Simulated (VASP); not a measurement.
# Neighbours in Sr₃SnO, shell by shell

Sr₃SnO, cubic, space group Pm3̄m (No. 221); a = 5.180 Å. Cell and atoms were relaxed with PBE in VASP.

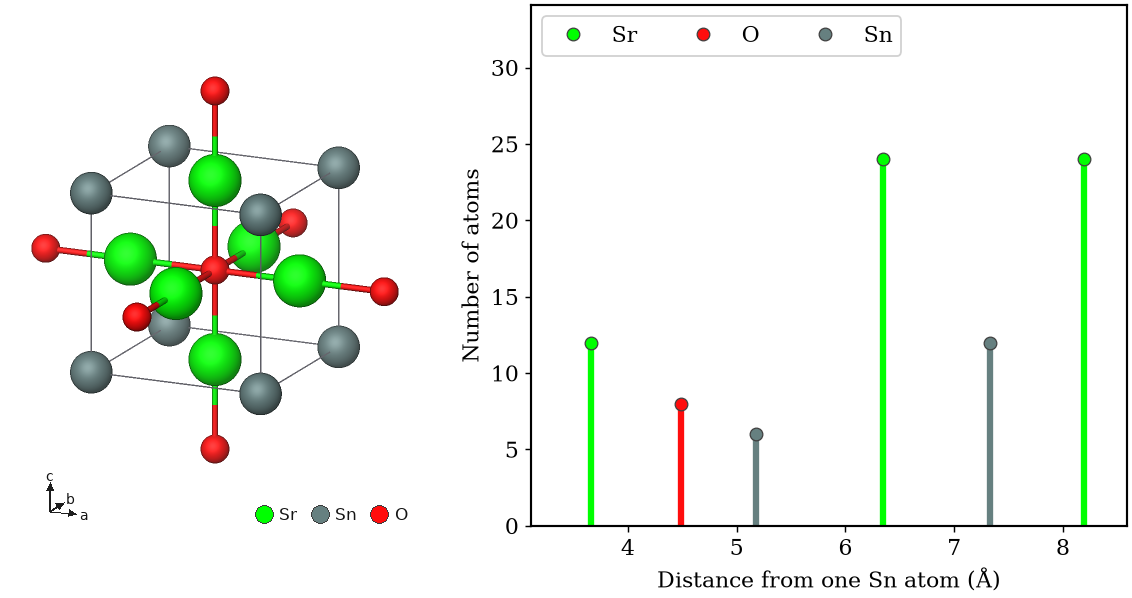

Counting outward from one Sn, the atoms come in shells: 12 Sr at 3.66 Å, 8 O at 4.49 Å, 6 Sn at 5.18 Å and 24 Sr at 6.34 Å. These are the distances at which a pair distribution function of the crystal peaks. The nearest other Sn atoms lie 5.18 Å away, 1.41 times as far as the first shell.

| distance (Å) | element | atoms |
| --- | --- | --- |
| 3.663 | Sr | 12 |
| 4.486 | O | 8 |
| 5.180 | Sn | 6 |
| 6.344 | Sr | 24 |
| 7.325 | Sn | 12 |
| 8.190 | Sr | 24 |

Run time: 37 s on 8 MPI ranks of Intel Xeon Platinum 8259CL at 2.50GHz (Skylake/Cascade Lake), shared host (VASP, cell relaxation, PBE, Sr3SnO, 5 atoms, k-mesh 6×6×6, cutoff 520 eV).
